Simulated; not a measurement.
# Br_N (−1) in a 72-atom cell of AlN (P6_3mc)

Wanted: the geometry of Br_N at charge −1 in AlN (P6_3mc), and the states that it brings. We take a cell of 72 host atoms with 1 N taken out and 1 Br put in.

Calculated with an electronic-structure code; plane-wave PAW DFT, r2SCAN; relaxation and single points of a defect supercell at fixed charge in a uniform background.

### 1. Set-up

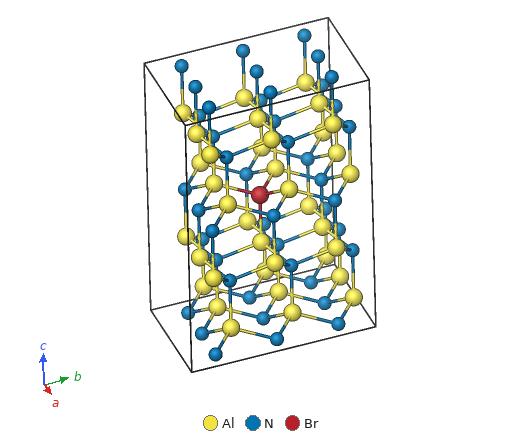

Start, viewed slightly off an axis; aluminium yellow, nitrogen blue, bromine red. Some periodic images of atoms are drawn too.

The cell holds 72 atoms: 36 Al, 35 N and 1 Br. Its edges and angles: a = 9.320 Å, b = 9.320 Å, c = 9.956 Å, α = 90.0°, β = 90.0°, γ = 120.0°. It derives from AlN (space group P6_3mc). Nearest the centre at fractional (0.556, 0.444, 0.440): Br35 at 0.00 Å, Al26 at 1.89 Å, Al58 at 1.89 Å, Al34 at 1.89 Å, Al33 at 1.90 Å, N28 at 3.07 Å, N32 at 3.07 Å, N60 at 3.07 Å. The cell carries charge −1.

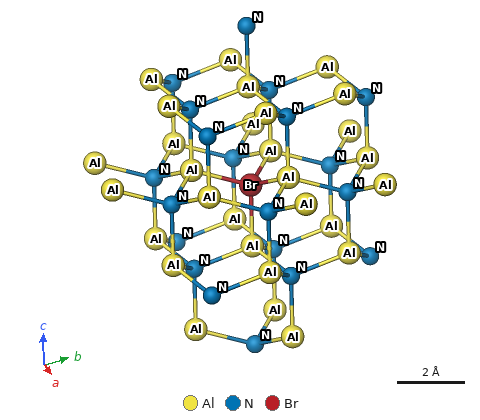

The atoms within 5 Å of the centre.

As a file:

```xyz
72
Lattice="9.3196 0.0000 0.0000 -4.6598 8.0710 0.0000 0.0000 0.0000 9.9565" Properties=species:S:1:pos:R:3 pbc="T T T"
Al    1.5533    0.8968    2.4852
Al    0.0000    1.7936    4.9743
N     1.5533    0.8968    4.3848
N     0.0000    1.7936    1.8957
Al    1.5533    0.8968    7.4634
Al    0.0000    1.7936    9.9525
N     1.5533    0.8968    9.3631
N     0.0000    1.7936    6.8739
Al    0.0000    3.5871    2.4852
Al   -1.5533    4.4839    4.9743
N     0.0000    3.5871    4.3848
N    -1.5533    4.4839    1.8957
Al    0.0000    3.5871    7.4634
Al   -1.5533    4.4839    9.9525
N     0.0000    3.5871    9.3631
N    -1.5533    4.4839    6.8739
Al   -1.5533    6.2774    2.4852
Al   -3.1065    7.1742    4.9743
N    -1.5533    6.2774    4.3848
N    -3.1065    7.1742    1.8957
Al   -1.5533    6.2774    7.4634
Al   -3.1065    7.1742    9.9525
N    -1.5533    6.2774    9.3631
N    -3.1065    7.1742    6.8739
Al    4.6598    0.8968    2.4852
Al    3.1065    1.7936    4.9743
N     4.6598    0.8968    4.3848
N     3.1065    1.7936    1.8957
Al    4.6598    0.8968    7.4634
Al    3.1065    1.7936    9.9525
N     4.6598    0.8968    9.3631
N     3.1065    1.7936    6.8739
Al    3.1065    3.5871    2.4852
Al    1.5533    4.4839    4.9743
Br    3.1065    3.5871    4.3848
N     1.5533    4.4839    1.8957
Al    3.1065    3.5871    7.4634
Al    1.5533    4.4839    9.9525
N     3.1065    3.5871    9.3631
N     1.5533    4.4839    6.8739
Al    1.5533    6.2774    2.4852
Al    0.0000    7.1742    4.9743
N     1.5533    6.2774    4.3848
N     0.0000    7.1742    1.8957
Al    1.5533    6.2774    7.4634
Al    0.0000    7.1742    9.9525
N     1.5533    6.2774    9.3631
N     0.0000    7.1742    6.8739
Al    7.7663    0.8968    2.4852
Al    6.2130    1.7936    4.9743
N     7.7663    0.8968    4.3848
N     6.2130    1.7936    1.8957
Al    7.7663    0.8968    7.4634
Al    6.2130    1.7936    9.9525
N     7.7663    0.8968    9.3631
N     6.2130    1.7936    6.8739
Al    6.2130    3.5871    2.4852
Al    4.6598    4.4839    4.9743
N     6.2130    3.5871    4.3848
N     4.6598    4.4839    1.8957
Al    6.2130    3.5871    7.4634
Al    4.6598    4.4839    9.9525
N     6.2130    3.5871    9.3631
N     4.6598    4.4839    6.8739
Al    4.6598    6.2774    2.4852
Al    3.1065    7.1742    4.9743
N     4.6598    6.2774    4.3848
N     3.1065    7.1742    1.8957
Al    4.6598    6.2774    7.4634
Al    3.1065    7.1742    9.9525
N     4.6598    6.2774    9.3631
N     3.1065    7.1742    6.8739
```

Screening for the image-charge correction: ε∞ = (4.49, 4.49, 4.72), ε0 = (8.15, 8.15, 9.65), computed on the host (DFPT, PBEsol, on the r2SCAN cell), and a cell off the functional's own equilibrium shifts the ionic part.

The cell's shortest repeat is 9.3 Å.

The total moment is held at 1 μB.

### 2. Geometry, r2SCAN

Each atom starts 0.05 Å or so off its site in a random direction: a symmetric start keeps its symmetry, and would miss off-centre moves and Jahn–Teller distortions. Forces are taken at one point at (¼, ¼, ¼). The cell holds 1 electron more than the neutral one, with a uniform background that keeps it neutral on the whole. The electron count is odd, so at least one spin is unpaired; this run locks the moment at 1 μB.

File qm1_M1.relax/input.yaml:

```yaml
crystal:
  lattice:
    - [3.10652185, 3.0e-08, 0.0]
    - [-1.55326095, 2.69032682, 0.0]
    - [0.0, 0.0, 4.97823886]
  atoms:
    - { symbol: Al, position: [0.66666667, 0.33333333, 0.49920333] }
    - { symbol: Al, position: [0.33333333, 0.66666667, 0.99920333] }
    - { symbol: "N", position: [0.66666667, 0.33333333, 0.88079667] }
    - { symbol: "N", position: [0.33333333, 0.66666667, 0.38079667] }
  supercell: [3, 3, 2]
  defects: [{ substitution: { at: 34, symbol: Br } }]
total_charge: -1
basis:
  ecutwfc: 500
  xc_grid: 2
hamiltonian:
  xc: r2scan
  pseudopotentials: { kind: paw, paw: { folder: soft_1 } }
kpoints:
  mp_grid: { grid: [1, 1, 1], shift: [0.25, 0.25, 0.25] }
magnetization:
  spin_polarized: true
  initial_magnetization: 1
  spin_locking: { lock_magnetization: hard }
scf:
  occupations: { method: fixed }
  max_iter: 80
output:
  forces: true
  charged_corrections: { epsilon: [4.49, 4.49, 4.72], static_epsilon: [8.15, 8.15, 9.65] }
relax:
  f_tol: 0.02
  max_steps: 80
  random_displacement: { amplitude: 0.05, seed: 6615 }
checkpoint:
  write: "../qm1_M1.relax.run"
  compress: false
  write_wavefunctions: true
  write_every: 100000
```

Command:

```
dft run input.yaml --threads 4 --pin off --max-ram 7536MiB --backend cpu --events-out ev --progress --plain --runs-dir out
```

Numbers of over 12 decimals in the logs are rounded to 6 here.

The log of the run:

```text
[... repeated set-up lines and file paths are left out, and long positions are rounded to six places ...]
Warning: This run holds its total moment fixed (magnetization.spin_locking.lock_magnetization: hard) and mixes its density by anderson or broyden (scf.mixing.algorithm, typed or taken by auto). [...]
Engine: dft, aarch64-unknown-linux-gnu
Pseudopotentials: kind: paw
Pseudopotential: Al, paw, valence charge 3, recommended cutoff 500 eV (meta_gga), soft_1/Al.paw
Pseudopotential: N, paw, valence charge 5, recommended cutoff 500 eV (meta_gga), soft_1/N.paw
Pseudopotential: Br, paw, valence charge 7, recommended cutoff 500 eV (meta_gga), soft_1/Br.paw
Functional definition: r2SCAN
  parameter k0 = 0.174
  parameter k1 = 0.065
  parameter a1 = 4.9479
  exchange = r2scan_x(k0 = k0, k1 = k1, a1 = a1)
  correlation = r2scan_c
Crystal: 72 atoms, lattice volume = 748.907 Å³
Basis set: ecut = 500 eV, 18913 PW (Γ), exchange–correlation on 144×144×150 points (8 copies of the dense FFT grid, shifted against one another)
Bands: 218, of which v1, the nominal top of the filled ones, is band 146 counted from 1 (145 counted from 0)
Symmetry: 1 space group operations
k-points: 1
Non-local potential: Al, projectors of the file, l = 0: 2, l = 1: 2, l = 2: 1
Non-local potential: N, projectors of the file, l = 0: 2, l = 1: 2, l = 2: 1
Non-local potential: Br, projectors of the file, l = 0: 2, l = 1: 2, l = 2: 2
PAW form: soft (Blöchl's): semilocal exchange-correlation on the pseudo side does not see the compensation charge
PAW frozen core: Al, regenerated for the run's functional (the file was generated under x = pbe(κ = 0.804, μ = 0.219515), c = pbe(β = 0.066725))
PAW frozen core: N, regenerated for the run's functional (the file was generated under x = pbe(κ = 0.804, μ = 0.219515), c = pbe(β = 0.066725))
PAW frozen core: Br, regenerated for the run's functional (the file was generated under x = pbe(κ = 0.804, μ = 0.219515), c = pbe(β = 0.066725))
PAW one-centre angular grid: Al, 302 points (default); XC on 160 Gauss nodes
PAW one-centre angular grid: N, 302 points (default); XC on 160 Gauss nodes
PAW one-centre angular grid: Br, 302 points (default); XC on 160 Gauss nodes
Initial density: superposition of atomic densities (chi_scale 0.1, normalization cell, long waves kept (reshape's long-wave potential 0.03 eV rms))
Starting moments: Σ|m| = 1 μB on 72 of 72 sites
Initial wavefunctions: pseudopotential atomic-orbital guess
Functional: x = r2scan, c = r2scan; τ floored in thin density (d = 2e-4 eV/Å³)
SCF iter   1: F=—  HF=-35834.638485 eV  |F-HF|=—  |Δ(HF+E_count)|=         —  Δρ=6.65e-2 (↑6.54e-2 ↓6.65e-2)  dr2=1.67e2  dr2_τ=4.78e0  dr2_m=2.69e-2  M=1.000 μB ∫|m|=1.002 μB  β_m=1.20  ethr=3.10e-3  ⟨swp⟩=4.0  Hψ=1494  notcnv=0  defer=134
preconditioner: auto → Resta (q_TF=auto, 2.331 Å⁻¹)  ε∞=3.3  [insulator: Δε(μ)=0.161 eV  Ē_g=15.180 eV  n_scr=156 (ndim 8)  ℏωp=23.1 eV  f_vac=0.000  ε∞_Penn≈3.3]
spin=Collinear: Resta preconditioning applied to the charge; magnetization (m = ρ↑ − ρ↓) channel mixes plain (no charge-response kernel on spin).
SCF iter   2: F=—  HF=-35803.340974 eV  |F-HF|=—  |Δ(HF+E_count)|=    3.13e1  Δρ=3.36e-2 (↑3.36e-2 ↓3.35e-2)  dr2=4.14e1  dr2_τ=3.90e-1  dr2_m=6.49e-3  M=1.000 μB ∫|m|=1.180 μB  β_m=1.20  ethr=3.10e-3  ⟨swp⟩=3.0  Hψ=759  notcnv=0  defer=137  κ⁻¹=1.0e0(r=1)
SCF iter   3: F=—  HF=-35799.605468 eV  |F-HF|=—  |Δ(HF+E_count)|=    3.74e0  Δρ=1.81e-2 (↑1.80e-2 ↓1.81e-2)  dr2=7.18e0  dr2_τ=5.90e-2  dr2_m=1.12e-3  M=1.000 μB ∫|m|=1.430 μB  β_m=1.20  ethr=3.10e-3  ⟨swp⟩=2.0  Hψ=738  notcnv=0  defer=136  κ⁻¹=8.4e-2(r=2)
SCF iter   4: F=—  HF=-35800.343390 eV  |F-HF|=—  |Δ(HF+E_count)|=   7.38e-1  Δρ=1.16e-2 (↑1.16e-2 ↓1.16e-2)  dr2=2.03e0  dr2_τ=2.94e-2  dr2_m=3.28e-4  M=1.000 μB ∫|m|=1.532 μB  β_m=1.20  ethr=2.47e-3  ⟨swp⟩=3.0  Hψ=638  notcnv=0  defer=138  κ⁻¹=5.3e-3(r=3)
SCF iter   5: F=—  HF=-35800.512981 eV  |F-HF|=—  |Δ(HF+E_count)|=   1.70e-1  Δρ=1.43e-3 (↑1.43e-3 ↓1.42e-3)  dr2=4.36e-2  dr2_τ=9.52e-4  dr2_m=3.15e-4  M=1.000 μB ∫|m|=1.581 μB  β_m=1.20  ethr=6.98e-4  ⟨swp⟩=3.0  Hψ=419  notcnv=0  defer=141  κ⁻¹=2.5e-4(r=4)
SCF iter   6: F=—  HF=-35800.520107 eV  |F-HF|=—  |Δ(HF+E_count)|=   7.13e-3  Δρ=8.42e-4 (↑8.42e-4 ↓8.37e-4)  dr2=1.33e-2  dr2_τ=2.01e-4  dr2_m=5.77e-5  M=1.000 μB ∫|m|=1.545 μB  β_m=1.20  ethr=1.50e-5  ⟨swp⟩=2.5  Hψ=748  notcnv=0  defer=141  κ⁻¹=6.7e-5(r=5)
SCF iter   7: F=—  HF=-35800.521874 eV  |F-HF|=—  |Δ(HF+E_count)|=   1.77e-3  Δρ=4.08e-4 (↑3.81e-4 ↓4.08e-4)  dr2=2.70e-3  dr2_τ=4.08e-5  dr2_m=3.07e-5  M=1.000 μB ∫|m|=1.509 μB  β_m=1.20  ethr=4.58e-6  ⟨swp⟩=3.5  Hψ=604  notcnv=0  defer=141  κ⁻¹=9.7e-6(r=6)
SCF iter   8: F=—  HF=-35800.522350 eV  |F-HF|=—  |Δ(HF+E_count)|=   4.76e-4  Δρ=1.92e-4 (↑1.53e-4 ↓1.92e-4)  dr2=9.87e-4  dr2_τ=4.33e-6  dr2_m=2.62e-5  M=1.000 μB ∫|m|=1.487 μB  β_m=1.20  ethr=9.27e-7  ⟨swp⟩=3.0  Hψ=733  notcnv=0  defer=141  κ⁻¹=2.8e-6(r=7)
SCF iter   9: F=—  HF=-35800.523014 eV  |F-HF|=—  |Δ(HF+E_count)|=   6.65e-4  Δρ=1.78e-4 (↑9.21e-5 ↓1.78e-4)  dr2=6.72e-4  dr2_τ=1.44e-6  dr2_m=3.70e-5  M=1.000 μB ∫|m|=1.470 μB  β_m=1.20  ethr=3.39e-7  ⟨swp⟩=3.0  Hψ=813  notcnv=0  defer=141  κ⁻¹=4.3e-7(r=8)
SCF iter  10: F=—  HF=-35800.523320 eV  |F-HF|=—  |Δ(HF+E_count)|=   3.06e-4  Δρ=1.93e-4 (↑9.35e-5 ↓1.93e-4)  dr2=7.77e-4  dr2_τ=1.47e-6  dr2_m=4.48e-5  M=1.000 μB ∫|m|=1.462 μB  β_m=1.20  ethr=2.31e-7  ⟨swp⟩=3.0  Hψ=593  notcnv=0  defer=141  κ⁻¹=2.7e-7(r=8)
SCF iter  11: F=—  HF=-35800.521882 eV  |F-HF|=—  |Δ(HF+E_count)|=   1.44e-3  Δρ=1.30e-4 (↑7.74e-5 ↓1.30e-4)  dr2=3.21e-4  dr2_τ=1.68e-6  dr2_m=1.94e-5  M=1.000 μB ∫|m|=1.519 μB  β_m=1.20  ethr=2.31e-7  ⟨swp⟩=4.5  Hψ=894  notcnv=0  defer=141  κ⁻¹=4.7e-7(r=8)
SCF iter  12: F=—  HF=-35800.521073 eV  |F-HF|=—  |Δ(HF+E_count)|=   8.09e-4  Δρ=1.31e-4 (↑6.30e-5 ↓1.31e-4)  dr2=3.02e-4  dr2_τ=1.56e-6  dr2_m=2.38e-5  M=1.000 μB ∫|m|=1.575 μB  β_m=1.20  ethr=1.10e-7  ⟨swp⟩=4.0  Hψ=960  notcnv=0  defer=141  κ⁻¹=7.2e-7(r=8)
SCF iter  13: F=—  HF=-35800.521230 eV  |F-HF|=—  |Δ(HF+E_count)|=   1.57e-4  Δρ=1.27e-4 (↑6.25e-5 ↓1.27e-4)  dr2=2.78e-4  dr2_τ=1.53e-6  dr2_m=2.19e-5  M=1.000 μB ∫|m|=1.563 μB  β_m=1.20  ethr=1.04e-7  ⟨swp⟩=3.0  Hψ=662  notcnv=0  defer=141  κ⁻¹=1.9e-5(r=8)
SCF iter  14: F=—  HF=-35800.522656 eV  |F-HF|=—  |Δ(HF+E_count)|=   1.43e-3  Δρ=1.56e-4 (↑5.51e-5 ↓1.56e-4)  dr2=4.24e-4  dr2_τ=1.62e-6  dr2_m=4.12e-5  M=1.000 μB ∫|m|=1.495 μB  β_m=1.20  ethr=9.57e-8  ⟨swp⟩=5.0  Hψ=1110  notcnv=0  defer=141  κ⁻¹=9.5e-2(r=7)
[...]
SCF iter   3: F=—  HF=-35812.695036 eV  |F-HF|=—  |Δ(HF+E_count)|=   3.32e-5  Δρ=6.79e-5 (↑6.79e-5 ↓6.43e-5)  dr2=1.75e-4  dr2_τ=3.72e-7  dr2_m=7.11e-7  M=1.000 μB ∫|m|=1.422 μB  β_m=1.20  ethr=1.47e-7  ⟨swp⟩=2.0  Hψ=598  notcnv=0  defer=132  κ⁻¹=1.9e-1(r=2)
SCF iter   4: F=—  HF=-35812.695030 eV  |F-HF|=—  |Δ(HF+E_count)|=   5.82e-6  Δρ=3.30e-5 (↑1.99e-5 ↓3.30e-5)  dr2=2.09e-5  dr2_τ=1.05e-7  dr2_m=9.85e-7  M=1.000 μB ∫|m|=1.417 μB  β_m=1.20  ethr=6.03e-8  ⟨swp⟩=2.5  Hψ=598  notcnv=0  defer=132  κ⁻¹=2.2e-2(r=3)
SCF iter   5: F=—  HF=-35812.694518 eV  |F-HF|=—  |Δ(HF+E_count)|=   5.12e-4  Δρ=1.08e-5 (↑1.08e-5 ↓1.03e-5)  dr2=3.45e-6  dr2_τ=1.63e-8  dr2_m=4.69e-8  M=1.000 μB ∫|m|=1.418 μB  β_m=1.20  ethr=7.18e-9  ⟨swp⟩=3.0  Hψ=598  notcnv=0  defer=132  κ⁻¹=1.7e-3(r=4)
SCF iter   6: F=—  HF=-35812.694519 eV  |F-HF|=—  |Δ(HF+E_count)|=   9.43e-7  Δρ=4.60e-6 (↑4.41e-6 ↓4.60e-6)  dr2=4.97e-7  dr2_τ=3.45e-9  dr2_m=1.89e-8  M=1.000 μB ∫|m|=1.418 μB  β_m=1.20  ethr=1.19e-9  ⟨swp⟩=2.0  Hψ=595  notcnv=0  defer=132  κ⁻¹=6.0e-4(r=5)
SCF iter   7: F=—  HF=-35812.694519 eV  |F-HF|=—  |Δ(HF+E_count)|=   3.03e-7  Δρ=2.14e-6 (↑2.14e-6 ↓2.06e-6)  dr2=1.03e-7  dr2_τ=7.01e-10  dr2_m=3.53e-9  M=1.000 μB ∫|m|=1.419 μB  β_m=1.20  ethr=1.71e-10  ⟨swp⟩=3.0  Hψ=597  notcnv=0  defer=132  κ⁻¹=1.9e-4(r=6)
SCF iter   8: F=-35812.694519 eV  HF=-35812.694519 eV  |F-HF|=1.15e-8  |Δ(HF+E_count)|=   5.69e-8  Δρ=1.07e-6 (↑1.07e-6 ↓1.02e-6)  dr2=2.67e-8  dr2_τ=1.70e-10  dr2_m=2.08e-10  M=1.000 μB ∫|m|=1.419 μB  ethr=3.44e-11  ⟨swp⟩=4.0  Hψ=1137  notcnv=0
SCF 15 converged in 8 iterations: F = -35812.694519 eV  dr2 = 2.67e-8
relax step  15: F+E_penalty+E_count = -35812.69451937 eV  Δ(F+E_penalty+E_count) = -3.346e-4 eV  max|allowed force component| = 1.197e-2 eV/Å  Δτ_max = 0.0057 Å  (8 SCF iters, accepted)
NSCF: frozen V_eff on 1 k-points
the band table was solved once a step of the walk had ended and its energy, with any forces and stress, was formed, with the checks that follow a solve (2395 applications of the Hamiltonian). They found nothing against the state; [...]
iter 1 solved again at ethr=9.16e-12 eV; its pass at ethr=3.10e-3 eV (dr2=2.67e-8 eV) is discarded
SCF iter   1: F=—  HF=-35812.694519 eV  |F-HF|=—  |Δ(HF+E_count)|=         —  Δρ=1.07e-6 (↑1.07e-6 ↓1.02e-6)  dr2=2.67e-8  dr2_τ=1.70e-10  dr2_m=2.08e-10  M=1.000 μB ∫|m|=1.419 μB  β_m=1.20  ethr=9.16e-12  ⟨swp⟩=1.0  Hψ=1212  notcnv=0
SCF iter   2: F=-35812.694519 eV  HF=-35812.694519 eV  |F-HF|=7.93e-9  |Δ(HF+E_count)|=   6.99e-9  Δρ=7.83e-7 (↑7.83e-7 ↓7.75e-7)  dr2=1.51e-8  dr2_τ=8.21e-11  dr2_m=2.69e-11  M=1.000 μB ∫|m|=1.419 μB  ethr=9.16e-12  ⟨swp⟩=3.0  Hψ=738  notcnv=0
SCF 16 converged in 2 iterations: F = -35812.694519 eV  dr2 = 1.51e-8
NSCF: frozen V_eff on 1 k-points
the band table was solved once a step of the walk had ended and its energy, with any forces and stress, was formed, with the checks that follow a solve (1550 applications of the Hamiltonian). They found nothing against the state; [...]
SCF converged after 2 iterations
Stability not checked: this state was not tested for a lower state beside it, because the mixer in use, unlike msr1, does not test its closes by its own steps (another_mixer; see scf.mixing.algorithm and scf.lower_state_search)
Magnetization: 1.0000 μB (146.0000 up, 145.0000 down)
Absolute magnetization: 1.4271 μB (∫|ρ↑−ρ↓|, with the PAW one-centre terms)
Spin contamination: 0.0964 ħ² per cell (⟨S²⟩ above its minimum at these occupations)
Per-site moments (μB) at R_I (Å): [(-3.173834062400343e-5, 0.778159), (5.8410722995314635e-6, 0.782284), (-0.00360542, 0.782192), [... 69 left out ...]
Free energy (F): -35812.694519 eV
Harris-Foulkes:  -35812.694519 eV  (|F-HF|=7.93e-9)
Internal energy: -35812.694519 eV  (E = F + TS)
E sigma→0 (E₀):  -35812.694519 eV
Fermi energy:    11.187946 (↑ 11.187946, ↓ 10.284655) eV
--- Per-component energies (eV) ---
  E_band       = 482.041928
  E_kinetic    = 5724.641508
  E_local      = -7482.183114  (includes V_loc(G=0)·N_el)
  E_nonlocal   = 1594.399757
  E_hartree    = 2797.863137
  E_xc         = -3610.663301
  E_vxc        = -4306.665695  (∫ρ·V_xc dr)
  E_paw        = -23988.844588  (= ΣΔE_a)
  E_vpaw       = -872.116348  (= ΣTr[D̂ρ^β])
  E_aug_tail   = 0.000322  (compensation charges beyond the density's cutoff)
  E_vtau       = 228.239227  (kinetic-family band-sum trace: ∫τ·v_τ [+ j·A + Jᵃ·Aᵃ] dr)
  E_ewald      = -10844.551388
  E_core_change = -3.356853  (= ΣΔE_core)
  E_smearing   = -0.000000  (= −TS)
  E_closure    = 0.000000  (closes the sum)
  E_deformation_potential = -17.464374  (in the stress; not in F)
  Σ components = -35812.694519   (vs F -35812.694519, Δ=0.00e0)
--- Forces (eV/Å), atoms counted from 1 ---
  atom   1  Al    -0.00016210    -0.00249620     0.00010486
  atom   2  Al     0.00279369     0.00343751    -0.00095045
  [... 23 atoms left out ...]
  atom  26  Al    -0.00679267    -0.00241327     0.00162152
  [... 1 atom left out ...]
  atom  28  N     -0.00059113    -0.00176860    -0.00391988
  [... 3 atoms left out ...]
  atom  32  N      0.00666079    -0.00274183     0.00298725
  atom  33  Al    -0.00304413    -0.00293995     0.00131356
  atom  34  Al     0.01184879     0.00118465     0.00150488
  atom  35  Br    -0.00851983    -0.00153502     0.00671544
  [... 4 atoms left out ...]
  atom  40  N      0.00014080    -0.00162667    -0.00410574
  [... 17 atoms left out ...]
  atom  58  Al    -0.00954067     0.00964319    -0.00052694
  [... 1 atom left out ...]
  atom  60  N      0.00399147     0.00045105    -0.00408103
  [... 3 atoms left out ...]
  atom  64  N      0.00421093    -0.00424182     0.00229196
  [... 8 atoms left out ...]
  max |Σ_I F_I| component: 3.37e-2 eV/Å
--- Charged-cell corrections in eV (Makov–Payne, q = -1.000 e, ε = [8.150, 8.150, 9.650]) ---
  F (periodic)     = -35812.694519  (uncorrected; the corrections below are reported, never added to it)
  E_corr1          = +0.262777  (monopole, q²α_M/2ε̄L, of the cell on which ε is isotropic)
  F Makov-Payne    = -35812.431742  (F + E_corr1; no measured alignment; for a localised charge, not one spread in a band: unchecked)
  no potential alignment in this run, which stands beside a crystal: run the host's input off dft write-host-input, and read the two finished runs by dft place-levels (neither reads a slab, a wire or a sheet, whose cell leaves a vacuum)
--- Band table (eV) ---
  k-point 0 ↑: bands = ["-9.3533", "-8.6028", "-8.3292", "-8.2972", [... 210 left out ...] "18.0827", "18.2225", "18.2543", "18.3282"]
  k-point 0 ↓: bands = ["-9.2916", "-8.5911", "-8.3204", "-8.2886", [... 210 left out ...] "18.1172", "18.2579", "18.2941", "18.3587"]
--- Relaxed structure (15 steps of the walk, 13 accepted, 0 SCFs on fresh bases) ---
  F+E_penalty+E_count = -35812.69451937 eV   max|allowed force component| = 1.197e-2 eV/Å
  atoms:
    - { symbol: Al, position: [0.228903, 0.114047, 0.250657] }
    - { symbol: Al, position: [0.115501, 0.224746, 0.500596] }
    [... 23 atoms left out ...]
    - { symbol: Al, position: [0.449109, 0.217865, 0.526416] }
    [... 1 atom left out ...]
    - { symbol: N, position: [0.438338, 0.208523, 0.167090] }
    [... 3 atoms left out ...]
    - { symbol: N, position: [0.435202, 0.205054, 0.718835] }
    - { symbol: Al, position: [0.556031, 0.444907, 0.148143] }
    - { symbol: Al, position: [0.454613, 0.567973, 0.525297] }
    - { symbol: Br, position: [0.555511, 0.444926, 0.369884] }
    [... 4 atoms left out ...]
    - { symbol: N, position: [0.436329, 0.561043, 0.716405] }
    [... 17 atoms left out ...]
    - { symbol: Al, position: [0.775025, 0.558942, 0.525900] }
    [... 1 atom left out ...]
    - { symbol: N, position: [0.792296, 0.562416, 0.168115] }
    [... 3 atoms left out ...]
    - { symbol: N, position: [0.793393, 0.562642, 0.717478] }
    [... 8 atoms left out ...]
```

The job ended after 8 min (4 threads of Arm Neoverse V2, shared host; peak memory 2.6 GiB).

[end of part 1 of 2]

[Logs are printed without paths, hosts, clocks, repeated set-up lines and the standing remarks that a program may print on its own settings, such as how far it seeks lower states.]

[Hosts, paths, dates, database ids (printed as entryN), source tags and the programs' standing remarks are cut or masked in the printed files.]

[A defect's name tells the site on which it was built; relaxed atoms can leave that site.]

[For some hosts the program warned that the k-mesh of the response run may be too coarse for force constants and the static dielectric constant; such warnings are not shown here.]
